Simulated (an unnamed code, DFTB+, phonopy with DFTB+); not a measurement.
## LiPb (Pm-3m): cheap methods against DFT phonons

What does a cheap method lose on the vibrations of LiPb (Pm-3m)?

Calculated with the unnamed code; DFT PBEsol, scalar-relativistic, plane waves, PAW (first level).

The database entry behind the starting cell is an old determination (1941), so it need not match the best structure at ambient conditions.

### 1. The structure

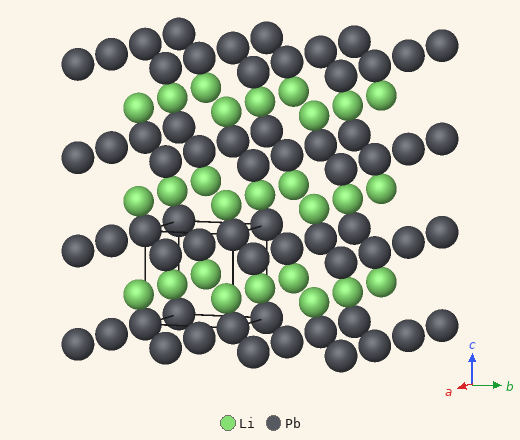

Start, viewed slightly off an axis; lithium green, lead dark grey. 3×3×3 cells are drawn. Some periodic images of atoms are drawn too.

### 2. A probe with smearing

A cheap run with smearing and empty bands tells whether the crystal has a gap, which sets the smearing width and the k meshes later on.

input.yaml

```yaml
crystal:
  lattice:
    - [3.522, 0.0, 0.0]
    - [0.0, 3.522, 0.0]
    - [0.0, 0.0, 3.522]
  atoms:
    - { symbol: Li, position: [0.5, 0.5, 0.5] }
    - { symbol: Pb, position: [0.0, 0.0, 0.0] }
kpoints:
  mp_grid: { grid: [6, 6, 6] }
hamiltonian:
  xc: pbesol
scf:
  occupations: { method: gaussian, width: 0.1 }
output:
  forces: true
  stress: true
  eigenvalues: true
```

Started as:

```
$ dft run input.yaml --threads 2 --pin off --max-ram 5120MiB --backend cpu --events-out ev --progress --plain --runs-dir out
```

Numbers of over 12 decimals in the logs are rounded to 6 here.

Output:

```text
Engine: dft, x86_64-unknown-linux-gnu
Pseudopotentials: kind: paw
Pseudopotential: Li, paw, valence charge 3, recommended cutoff 420 eV (normal), Li.paw
Pseudopotential: Pb, paw, valence charge 14, recommended cutoff 420 eV (normal), Pb.paw
Functional definition: PBEsol
  exchange = pbesol_x
  correlation = pbesol_c
Crystal: 2 atoms, lattice volume = 43.689 Å³
Basis set: ecut = 420 eV, 847 PW (Γ), exchange–correlation on 48×48×48 points (8 copies of the dense FFT grid, shifted against one another)
Bands: 13, of which v1, the nominal top of the filled ones, is band 9 counted from 1 (8 counted from 0)
Symmetry: 48 space group operations
Space group: Pm-3m (ITA 221), of the structure as read, at distance tolerance 3.5e-5 Å
k-points: 20 of 216
Non-local potential: Li, projectors of the file, l = 0: 3, l = 1: 2, l = 2: 1
Non-local potential: Pb, projectors of the file, l = 0: 2, l = 1: 2, l = 2: 2, l = 3: 2
[...]
E_ewald      = -1326.731093
  E_core_change = 0.062117  (= ΣΔE_core)
  E_smearing   = -0.005986  (= −TS)
  E_closure    = 0.000000  (closes the sum)
  Σ components = -11958.560245   (vs F -11958.560245, Δ=0.00e0)
--- Forces (eV/Å), atoms counted from 1 ---
  atom   1  Li     0.00000000     0.00000000     0.00000000
  atom   2  Pb    -0.00000000     0.00000000    -0.00000000
  max |Σ_I F_I| component: 1.92e-30 eV/Å
--- Stress (GPa, compression-positive) ---
       -0.571410      -0.000000       0.000000
       -0.000000      -0.571410       0.000000
        0.000000       0.000000      -0.571410
  P = ⅓ Tr σ = -0.5714 GPa (-5.714 kbar)
--- Band table (eV; the first three rows and the last of 20) ---
  k-point 0: bands = [... 5 lower, -8.3155, -2.3002, 10.5595, 10.5595, 10.5595, 13.8363, 14.7517, 14.7517]
  k-point 1: bands = [... 5 lower, -8.3137, -2.0239, 8.2684, 10.9424, 10.9424, 14.0935, 14.9876, 17.3181]
  k-point 2: bands = [... 5 lower, -8.3102, -1.2930, 5.5086, 11.9887, 11.9887, 14.2196, 15.6864, 17.1208]
  k-point 19: bands = [... 5 lower, -8.1820, 2.5744, 7.6625, 7.6625, 7.6625, 10.7837, 10.7837, 10.7837]
[key lines of the parts left out:]
SCF converged after 7 iterations
Free energy (F): -11958.560245 eV
Fermi energy:    8.499185 eV
```

It took 0.65 s on 2 threads of Intel Xeon Platinum 8488C (Sapphire Rapids), shared host; peak memory 0.35 GiB.

Numbers from this step:

| Quantity | Value |
| --- | --- |
| pressure | -0.5714 GPa |
| volume per atom | 21.84 Å³ |
| gap on the k-mesh | 0 eV |

No gap opens on this mesh, so smearing is kept; the start stands at -0.57 GPa.

### 3. Relaxing the cell and atoms

Harmonic phonons need atoms free of forces, and the cell at zero pressure is wanted, so the reference level first brings cell and atoms to rest.

input.yaml, the sections that differ from step 2:

```yaml
kpoints:
  mp_grid: { grid: [10, 10, 10] }
relax:
  adjacent_minimum: "off"
  f_tol: 0.005
  max_steps: 80
  cell: { stress_tol: 0.05 }
# crystal, hamiltonian, scf, output: as in step 2
```

Output:

```text
[...]
Crystal: 2 atoms, lattice volume = 43.689 Å³
Basis set: ecut = 420 eV, 847 PW (Γ), exchange–correlation on 48×48×48 points (8 copies of the dense FFT grid, shifted against one another)
Bands: 13, of which v1, the nominal top of the filled ones, is band 9 counted from 1 (8 counted from 0)
Symmetry: 48 space group operations
[...]
k-points: 56 of 1000
[...]
SCF iter   1: F=—  HF=-11958.538869 eV  |F-HF|=—  |Δ(HF+E_count)|=         —  Δρ=2.04e-3  dr2=1.07e-3  ethr=1.77e-3  ⟨swp⟩=6.1  Hψ=4173  notcnv=0
[...]
SCF iter   7: F=-11958.537165 eV  HF=-11958.537165 eV  |F-HF|=2.02e-8  |Δ(HF+E_count)|=   1.15e-7  Δρ=4.46e-6  dr2=1.98e-8  ethr=5.88e-10  ⟨swp⟩=6.6  Hψ=3037  notcnv=0
SCF 1 converged in 7 iterations: F = -11958.537165 eV  dr2 = 1.98e-8
[...]
relax step   1: F+E_penalty+E_count = -11958.53716462 eV  Δ(F+E_penalty+E_count) = +0.000e0 eV  max|allowed force component| = 9.401e-30 eV/Å  Δτ_max = 0.0000 Å  P = -0.441 GPa  Ω = 43.689 Å³  (7 SCF iters, dr2 threshold 1.00e-7 eV, accepted)
[...]
relax step   2: F+E_penalty+E_count = -11958.53790147 eV  Δ(F+E_penalty+E_count) = -7.369e-4 eV  max|allowed force component| = 2.794e-31 eV/Å  Δτ_max = 0.0000 Å  P = +0.140 GPa  Ω = 42.994 Å³  energy of the carried Pulay correction = +6.484e-5 eV  (4 SCF iters, dr2 threshold 2.00e-7 eV, accepted)
[...]
relax step   4: F+E_penalty+E_count = -11958.53790985 eV  Δ(F+E_penalty+E_count) = +4.649e-5 eV  max|allowed force component| = 2.695e-30 eV/Å  Δτ_max = 0.0000 Å  P = -0.003 GPa  Ω = 43.160 Å³  stress off target by 3.41e-3 GPa  SCF on the basis re-selected at this cell (its energy is not comparable with the rows above)  (4 SCF iters)
basis re-selected at this cell: Δ(F+E_penalty+E_count) = +4.649e-5 eV, ΔP = -0.000 GPa vs the last step (what re-selecting the basis moved, of the pressure what is left beyond the Pulay correction that the steps carried, after the strain that the cell walked since its last selection, with what the two solves' SCF thresholds leave and, on support functions, any second-order correction that the steps lacked; it is no m [...]
SCF converged after 4 iterations
Free energy (F): -11958.537910 eV
[...]
Internal energy: -11958.535281 eV  (E = F + TS)
E sigma→0 (E₀):  -11958.536596 eV
Entropy (-TS):   -0.002629 eV (-1.314 meV/atom)
Fermi energy:    8.379622 eV
[...]
--- Stress (GPa, compression-positive) ---
       -0.003414       0.000000       0.000000
        0.000000      -0.003414       0.000000
        0.000000       0.000000      -0.003414
  P = ⅓ Tr σ = -0.0034 GPa (-0.034 kbar)
--- Band table (eV; the first three rows and the last of 56) ---
  k-point 0: bands = [... 5 lower, -8.1834, -2.2237, 10.7162, 10.7162, 10.7162, 14.0930, 14.9299, 14.9299]
  k-point 1: bands = [... 5 lower, -8.1827, -2.1217, 9.6223, 10.8576, 10.8576, 14.2724, 15.0146, 16.0421]
  k-point 2: bands = [... 5 lower, -8.1808, -1.8240, 7.7987, 11.2704, 11.2704, 14.3519, 15.2684, 18.2824]
  k-point 55: bands = [... 5 lower, -8.0464, 2.7537, 7.7900, 7.7900, 7.7900, 10.9305, 10.9305, 10.9305]
--- Relaxed structure (3 steps of the walk, 3 accepted, 1 SCFs on fresh bases) ---
  F+E_penalty+E_count = -11958.53790985 eV   max|allowed force component| = 2.695e-30 eV/Å   (the final SCF, on the basis selected at the relaxed cell)
  cell:  # Å, volume = 43.1595 Å³
    - [3.507725, 0, 0]
    - [0, 3.507725, 0.0]
    - [0, 0.0, 3.507725]
  atoms:
    - { symbol: Li, position: [0.500000, 0.500000, 0.500000] }
    - { symbol: Pb, position: [0, 0, 0] }
```

The job ended after 4.9 s (2 threads; peak memory 0.4 GiB; 9 s of CPU time).

Step by step:

| step | energy less that of the first step (eV) | largest force component (eV/Å) | pressure (GPa) | volume (Å³) |
| --- | --- | --- | --- | --- |
| 1 | 0.0000 | 0.0000 | -0.44 | 43.69 |
| 2 | -0.0007 | 0.0000 | 0.14 | 42.99 |
| 3 | -0.0008 | 0.0000 | 0.00 | 43.16 |
| 4* | -0.0007 | 0.0000 | 0.00 | 43.16 |

Relaxation steps marked * repeat the geometry before them on a plane-wave basis chosen anew for their cell, so energy and pressure can jump there.

Forces are held to the 48 operations that the run works with; a distortion that breaks them can't arise in this run.

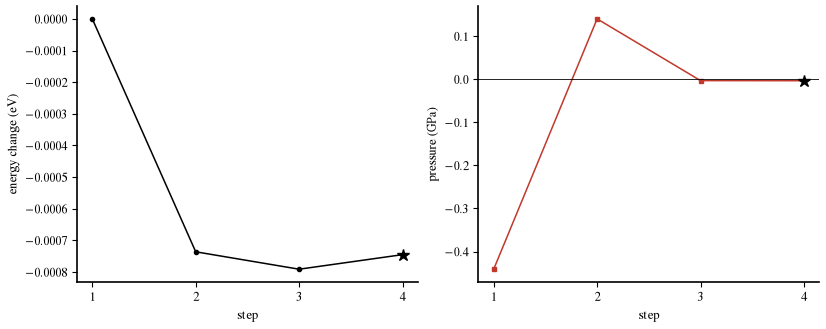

Energy and pressure along the relaxation. Stars mark steps on a basis chosen anew.

| conventional cell, symmetrised | before | after | change |
| --- | --- | --- | --- |
| a (Å) | 3.522 | 3.508 | -0.4 % |
| b (Å) | 3.522 | 3.508 | -0.4 % |
| c (Å) | 3.522 | 3.508 | -0.4 % |
| volume (Å³/atom) | 21.84 | 21.58 | -1.2 % |

The relaxed structure:

```
Li Pb
1.0
     3.50772    0.00000    0.00000
     0.00000    3.50772    0.00000
     0.00000    0.00000    3.50772
Li Pb
1 1
Direct
  0.50000 0.50000 0.50000
  0.00000 0.00000 0.00000
```

Numbers from this step:

```
pressure        : -0.003414 GPa
volume per atom : 21.58 Å³
```

### 4. Tight relaxation

Linear response wants forces and stress near zero, so the relaxation is tightened. Mesh or smearing change with it, which can move the cell a little.

input.yaml

```yaml
crystal:
  lattice:
    - [3.5077246386, 0.0, 0.0]
    - [0.0, 3.5077246386, 0.0]
    - [0.0, 0.0, 3.5077246386]
  atoms:
    - { symbol: Li, position: [0.5, 0.5, 0.5] }
    - { symbol: Pb, position: [0.0, 0.0, 0.0] }
kpoints:
  mp_grid: { grid: [12, 12, 12] }
hamiltonian:
  xc: pbesol
scf:
  occupations: { method: methfessel_paxton, width: 0.15 }
output:
  forces: true
  stress: true
  eigenvalues: true
relax:
  adjacent_minimum: "off"
  f_tol: 0.001
  max_steps: 60
  cell: { stress_tol: 0.01 }
```

Output:

```text
[...]
Crystal: 2 atoms, lattice volume = 43.160 Å³
Basis set: ecut = 420 eV, 847 PW (Γ), exchange–correlation on 48×48×48 points (8 copies of the dense FFT grid, shifted against one another)
Bands: 13, of which v1, the nominal top of the filled ones, is band 9 counted from 1 (8 counted from 0)
Symmetry: 48 space group operations
[...]
k-points: 84 of 1728
[...]
SCF iter   1: F=—  HF=-11958.519993 eV  |F-HF|=—  |Δ(HF+E_count)|=         —  Δρ=2.15e-3  dr2=1.17e-3  ethr=1.77e-3  ⟨swp⟩=5.9  Hψ=6198  notcnv=0
[...]
SCF iter   7: F=-11958.518342 eV  HF=-11958.518342 eV  |F-HF|=2.43e-8  |Δ(HF+E_count)|=   1.44e-7  S|Δr|=    0.00e0  Δρ=4.94e-6  dr2=2.42e-8  ethr=5.88e-10  ⟨swp⟩=6.5  Hψ=4613  notcnv=0
SCF 1 converged in 7 iterations: F = -11958.518342 eV  dr2 = 2.42e-8
[...]
relax step   1: F+E_penalty+E_count = -11958.51834228 eV  Δ(F+E_penalty+E_count) = +0.000e0 eV  max|allowed force component| = 3.517e-30 eV/Å  Δτ_max = 0.0000 Å  P = +0.230 GPa  Ω = 43.160 Å³  (7 SCF iters, dr2 threshold 1.00e-7 eV, accepted)
[...]
relax step   2: F+E_penalty+E_count = -11958.51847969 eV  Δ(F+E_penalty+E_count) = -1.374e-4 eV  max|allowed force component| = 9.401e-31 eV/Å  Δτ_max = 0.0000 Å  P = -0.076 GPa  Ω = 43.520 Å³  energy of the carried Pulay correction = -3.355e-5 eV  (4 SCF iters, dr2 threshold 1.32e-7 eV, accepted)
[...]
relax step   4: F+E_penalty+E_count = -11958.51853548 eV  Δ(F+E_penalty+E_count) = -2.606e-5 eV  max|allowed force component| = 3.369e-31 eV/Å  Δτ_max = 0.0000 Å  P = -0.001 GPa  Ω = 43.430 Å³  stress off target by 8.37e-4 GPa  SCF on the basis re-selected at this cell (its energy is not comparable with the rows above)  (7 SCF iters)
basis re-selected at this cell: Δ(F+E_penalty+E_count) = -2.606e-5 eV, ΔP = +0.000 GPa vs the last step (what re-selecting the basis moved, of the pressure what is left beyond the Pulay correction that the steps carried, after the strain that the cell walked since its last selection, with what the two solves' SCF thresholds leave and, on support functions, any second-order correction that the steps lacked; it is no m [...]
SCF converged after 7 iterations
Stability not checked: this state was not tested for a lower state beside it, because cold or Methfessel-Paxton smearing, or corrected tetrahedra, fill the levels in a way that the test cannot read (fill_not_monotonic; see scf.lower_state_search)
Free energy (F): -11958.518535 eV
[...]
Internal energy: -11958.518776 eV  (E = F + TS)
E sigma→0 (E₀):  -11958.518596 eV
Entropy (-TS):   0.000240 eV (0.120 meV/atom)
Fermi energy:    8.376023 eV
[...]
--- Stress (GPa, compression-positive) ---
       -0.000837      -0.000000      -0.000000
       -0.000000      -0.000837      -0.000000
       -0.000000      -0.000000      -0.000837
  P = ⅓ Tr σ = -0.0008 GPa (-0.008 kbar)
--- Band table (eV; the first three rows and the last of 84) ---
  k-point 0: bands = [... 5 lower, -8.2496, -2.2631, 10.6357, 10.6357, 10.6357, 13.9611, 14.8379, 14.8379]
  k-point 1: bands = [... 5 lower, -8.2491, -2.1927, 9.8230, 10.7334, 10.7334, 14.1232, 14.8968, 15.6272]
  k-point 2: bands = [... 5 lower, -8.2478, -1.9850, 8.3375, 11.0211, 11.0211, 14.2082, 15.0734, 17.4175]
  k-point 83: bands = [... 5 lower, -8.1146, 2.6613, 7.7242, 7.7242, 7.7242, 10.8550, 10.8550, 10.8550]
--- Relaxed structure (3 steps of the walk, 3 accepted, 1 SCFs on fresh bases) ---
[...]
cell:  # Å, volume = 43.4303 Å³
    - [3.515046, 0, 0]
    - [0, 3.515046, 0]
    - [0, 0, 3.515046]
  atoms:
    - { symbol: Li, position: [0.5, 0.5, 0.5] }
    - { symbol: Pb, position: [0, 0, 0] }
```

The job ended after 7.3 s (2 threads; peak memory 0.42 GiB).

Step by step:

| step | energy less that of the first step (eV) | largest force component (eV/Å) | pressure (GPa) | volume (Å³) |
| --- | --- | --- | --- | --- |
| 1 | 0.0000 | 0.0000 | 0.23 | 43.16 |
| 2 | -0.0001 | 0.0000 | -0.08 | 43.52 |
| 3 | -0.0002 | 0.0000 | 0.00 | 43.43 |
| 4* | -0.0002 | 0.0000 | 0.00 | 43.43 |

Relaxation steps marked * repeat the geometry before them on a plane-wave basis chosen anew for their cell, so energy and pressure can jump there.

The run keeps the 48 symmetry operations that it works with, so distortions that break them were not tested.

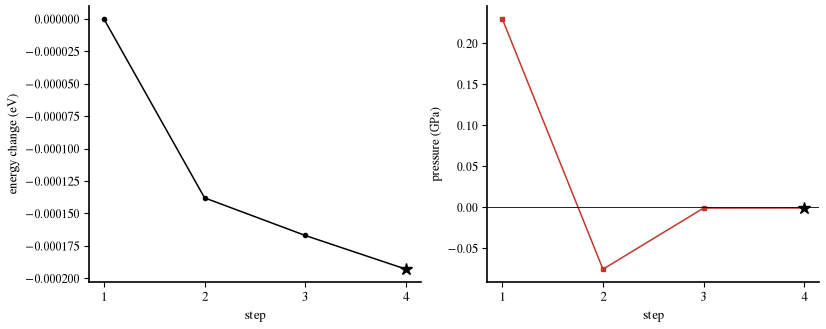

Energy and pressure along the relaxation. Stars mark steps on a basis chosen anew.

| conventional cell, symmetrised | before | after | change |
| --- | --- | --- | --- |
| a (Å) | 3.508 | 3.515 | +0.2 % |
| b (Å) | 3.508 | 3.515 | +0.2 % |
| c (Å) | 3.508 | 3.515 | +0.2 % |
| volume (Å³/atom) | 21.58 | 21.72 | +0.6 % |

The relaxed structure:

```xyz
2
Lattice="3.5150 0.0000 0.0000 0.0000 3.5150 0.0000 0.0000 0.0000 3.5150" Properties=species:S:1:pos:R:3 pbc="T T T"
Li    1.7575    1.7575    1.7575
Pb    0.0000    0.0000    0.0000
```

Worked out from the results:

| Item | Value |
| --- | --- |
| pressure | -8.37e-4 GPa |
| volume per atom | 21.72 Å³ |

The pressure is down to 8.4e-4 GPa, small enough for phonons.

### 5. Reference phonons by linear response

Linear response needs no supercell and no finite shift, so it serves as the reference.

input.yaml

```yaml
crystal:
  lattice:
    - [3.5150464433, 0.0, 0.0]
    - [0.0, 3.5150464433, 0.0]
    - [0.0, 0.0, 3.5150464433]
  atoms:
    - { symbol: Li, position: [0.5, 0.5, 0.5] }
    - { symbol: Pb, position: [0.0, 0.0, 0.0] }
kpoints:
  mp_grid: { grid: [12, 12, 12] }
hamiltonian:
  xc: pbesol
scf:
  occupations: { method: methfessel_paxton, width: 0.15 }
output:
  eigenvalues: true
phonons:
  method: dfpt
  qmesh: [3, 3, 3]
  temperatures: { t_max: 1000, t_step: 50 }
  qpath:
    path:
      - [[0.0, 0.0, 0.0], [0.0, 0.5, 0.0], [0.5, 0.5, 0.0], [0.0, 0.0, 0.0], [0.5, 0.5, 0.5], [0.0, 0.5, 0.0]]
      - [[0.5, 0.5, 0.5], [0.5, 0.5, 0.0]]
    npoints: 12
```

Output:

```text
[...]
Crystal: 2 atoms, lattice volume = 43.430 Å³
Basis set: ecut = 420 eV, 847 PW (Γ), exchange–correlation on 48×48×48 points (8 copies of the dense FFT grid, shifted against one another)
Bands: 13, of which v1, the nominal top of the filled ones, is band 9 counted from 1 (8 counted from 0)
Symmetry: 48 space group operations
k-points: 84 of 1728
[...]
SCF iter   1: F=—  HF=-11958.520187 eV  |F-HF|=—  |Δ(HF+E_count)|=         —  Δρ=2.12e-3  dr2=1.15e-3  ethr=1.77e-3  ⟨swp⟩=5.9  Hψ=6172  notcnv=0
[...]
SCF iter   9: F=-11958.518535 eV  HF=-11958.518535 eV  |F-HF|=1.27e-11  |Δ(HF+E_count)|=  2.22e-10  S|Δr|=    0.00e0  Δρ=3.57e-8  dr2=1.18e-12  ethr=1.00e-12  ⟨swp⟩=6.2  Hψ=5644  notcnv=0
SCF 1 converged in 9 iterations: F = -11958.518535 eV  dr2 = 1.18e-12
[...]
phonons: the bands overlap, so this run is a metal and interpolates without the dipole-dipole term. If the crystal is really an insulator or semiconductor, its LO-TO splitting is missing
NSCF: frozen V_eff on 84 k-points
[...]
DFPT response loops at q = (0, 0, 0) (fractional): preconditioner auto → Kerker (q_TF=auto, 2.333 Å⁻¹) (partly filled bands, converged f_vac=0.000); β = 1.00, the filter's whole step (`scf.mixing.beta` (0.50) is not read by the response loops under this deck's `scf.mixing.preconditioner`; to damp them name `kerker` or `kerker_dos`, under which they read `scf.mixing.beta`, and type it under 1.00, their step now; both keys bind the ground state too); Broyden in place of MSR1
[...]
SCF converged after 9 iterations
[...]
Free energy (F): -11958.518535 eV
[...]
Internal energy: -11958.518776 eV  (E = F + TS)
E sigma→0 (E₀):  -11958.518596 eV
Entropy (-TS):   0.000240 eV (0.120 meV/atom)
Fermi energy:    8.376024 eV
[...]
--- Band table (eV; the first three rows and the last of 84) ---
  k-point 0: bands = [... 5 lower, -8.2496, -2.2631, 10.6357, 10.6357, 10.6357, 13.9611, 14.8379, 14.8379]
  k-point 1: bands = [... 5 lower, -8.2491, -2.1927, 9.8230, 10.7334, 10.7334, 14.1232, 14.8968, 15.6272]
  k-point 2: bands = [... 5 lower, -8.2477, -1.9850, 8.3375, 11.0211, 11.0211, 14.2082, 15.0734, 17.4175]
  k-point 83: bands = [... 5 lower, -8.1146, 2.6613, 7.7242, 7.7242, 7.7242, 10.8550, 10.8550, 10.8550]
--- Phonons (Γ-DFPT): 2 representative perturbations + reference (Σ response iterations 6) ---
  ASR residual: 1.035e-5 → 0.000e0 eV/Å²; symmetrization residual: 1.028e-6 eV/Å²
  ASR residual per site (eV/Å²): 7.80e-6 1.03e-5
  Γ frequencies (cm⁻¹): 0.00 0.00 0.00 256.52 256.52 256.52
--- Phonons (arbitrary-q DFPT): 4 irreducible q on the 3×3×3 mesh ---
  q = [0.0000, 0.0000, 0.0000] (star 1, of the zone-centre solve; hermiticity 1.27e-6, symmetrization 8.21e-12): -0.00 -0.00 0.00 256.52 256.52 256.52
  q = [0.0000, 0.0000, 0.3333] (star 6, 4 solved perturbations in 1848 linear systems a pass and spin channel, the states on 588 of 1728 k-point pairs; hermiticity 4.78e-7, symmetrization 2.59e-11): 42.51 42.51 60.60 240.63 240.63 260.58
[...]
q = [0.3333, 0.3333, 0.3333] (star 8, 2 solved perturbations on 936 of 1728 k-point pairs; hermiticity 7.11e-8, symmetrization 1.69e-12): 61.10 61.10 63.47 242.21 242.21 264.07
  sum rule: each row above includes the acoustic sum rule's correction from the zone centre's row sums; it moved no ω² by more than (0.55 cm⁻¹)²
  mesh force constants: q→R imaginary residual 1.48e-16; ASR residual 1.035e-5 → 0.000e0 eV/Å²; symmetrization residual 2.665e-15 eV/Å²
  interpolated dispersion: 74 rows × 6 modes
  density of states and harmonic sums: on the 18×18×18 q-mesh, interpolated from the force constants of a 3×3×3 supercell (no non-analytic term)
  largest difference from the sums on the solved wave vectors: F 3.43e-2 eV, S 4.23e-5 and C_V 7.94e-6 eV/K
  zero-point energy: 0.056270 eV/cell   skipped modes (ω ≤ 0): 9, of them read as no rigid motion or as one in doubt: 6 (1.852e-2 modes/cell left out, lowest -9.95 cm⁻¹)   left out of the sums: 3.17e-3 of the cell's modes: C_V's classical limit lies that fraction below 3 k_B per atom; for a crystal, a wire or a layer, F and S can be off by more, and a phonons.interpolated_qmesh denser along its periods is the remedy for the sampling
```

The job ended after 2.7 min (2 threads; peak memory 1.5 GiB).

Numbers from this step:

```
sum-rule residual before enforcement                               : 1.03e-5 eV/Å²
lowest frequency on the path                                       : -10.34 cm⁻¹
share of modes beyond 3i cm⁻¹ on the dense interpolated mesh       : 0.002
highest optical zone-centre mode (no LO-TO term)                   : 256.5 cm⁻¹
lowest optical zone-centre mode                                    : 256.5 cm⁻¹
lowest mode on the q mesh (acoustic ones at the zone centre apart) : 31.17 cm⁻¹
```

Frequencies (cm⁻¹) at each irreducible wavevector; negative means imaginary. Frequencies by wavevector:

| q (fractions) | star | mode 1 | mode 2 | mode 3 | mode 4 | mode 5 | mode 6 |
| --- | --- | --- | --- | --- | --- | --- | --- |
| 0 0 0 | 1 | 0 | 0 | 0 | 256.5 | 256.5 | 256.5 |
| 0 0 0.3333 | 6 | 42.51 | 42.51 | 60.6 | 240.6 | 240.6 | 260.6 |
| 0 0.3333 0.3333 | 12 | 31.17 | 50.36 | 63.18 | 250.5 | 250.9 | 264.1 |
| 0.3333 0.3333 0.3333 | 8 | 61.1 | 61.1 | 63.47 | 242.2 | 242.2 | 264.1 |

No LO-TO term; unit eigenvectors of the mass-weighted matrix. The modes at Γ (shares of kinetic energy by element, %):

| mode | frequency (cm⁻¹) | symmetry | Li % | Pb % |
| --- | --- | --- | --- | --- |
| 1 | 0.0 | T1u | 3 | 97 |
| 2 | 0.0 | T1u | 3 | 97 |
| 3 | 0.0 | T1u | 3 | 97 |
| 4 | 256.5 | T1u | 97 | 3 |
| 5 | 256.5 | T1u | 97 | 3 |
| 6 | 256.5 | T1u | 97 | 3 |

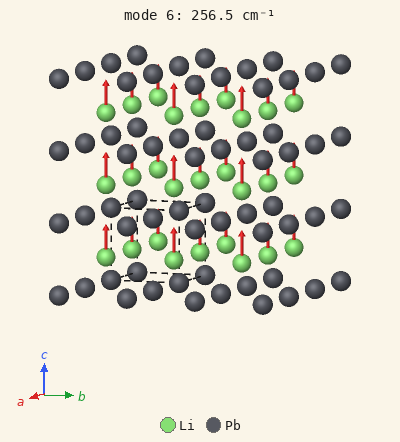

Displacement patterns of mode 6 at Γ; arrows are exaggerated. 3×3×3 cells are drawn. Some periodic images of atoms are drawn too.

The lowest mode on the 3×3×3 mesh, acoustic ones at Γ apart, lies at 31 cm⁻¹. Between the solved points the interpolation dips to 10i cm⁻¹, which a larger supercell would have to confirm.

(Continued in part 2 of 3.)

[Host names and launcher messages were left out of these logs when they were recorded.]

[Logs are printed without paths, hosts, clocks, repeated set-up lines and the standing remarks that a program may print on its own settings, such as how far it seeks lower states.]

[Hosts, paths, dates, database ids (printed as entryN), source tags and the programs' standing remarks are cut or masked in the printed files.]
